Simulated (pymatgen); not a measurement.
# SrIn₂Rh: X-ray and neutron lines compared

SrIn₂Rh, orthorhombic, space group Cmcm (No. 63), a = 4.382 Å, b = 10.944 Å and c = 8.061 Å (computed by DFT). The two patterns below are simulations from the same structure, for Mo Kα₁ radiation (0.7093 Å) and neutrons of 1 Å (without magnetic scattering). The axis Q = 4π sin θ/λ doesn’t depend on the wavelength, so lines of the same planes stand at the same place.

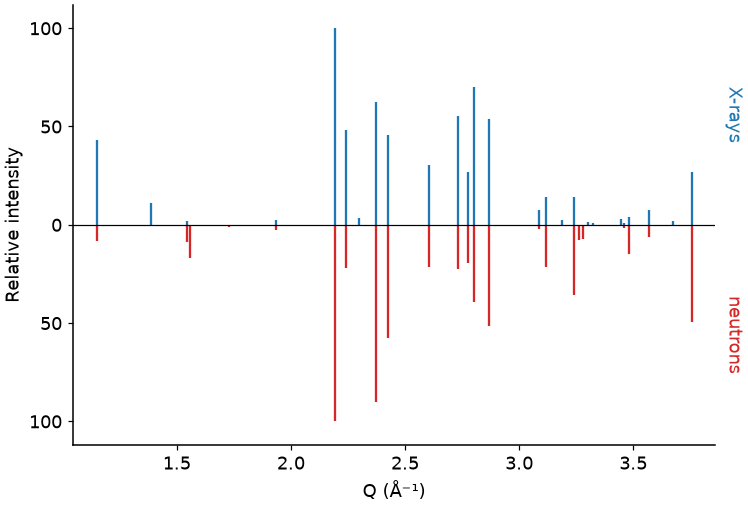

(112), at d = 2.863 Å, is the strongest line with both in the range shown. (131) goes from 62 % with X-rays to 90 % with neutrons. (020) goes from 43 % with X-rays to 8 % with neutrons. X-rays scatter from electrons, so In with 49 of them outweighs Sr with 38, and the atoms' scattering falls off towards high Q. Neutrons scatter from nuclei, without such a fall-off, and with scattering lengths that have nothing to do with the number of electrons: 4.1 fm for In, 5.9 fm for Rh and 7.0 fm for Sr. Both patterns are scaled to their strongest line in the range shown; lines under about 1 % are missing. Whether SrIn₂Rh takes this structure at room conditions isn't tested here.

What the underlying runs cost (pymatgen, SrIn2Rh), all on 1 thread of Arm Neoverse V2, shared host:

| run | wall time |
| --- | --- |
| X-ray powder pattern | 1.5 s |
| neutron powder pattern | 1.5 s |
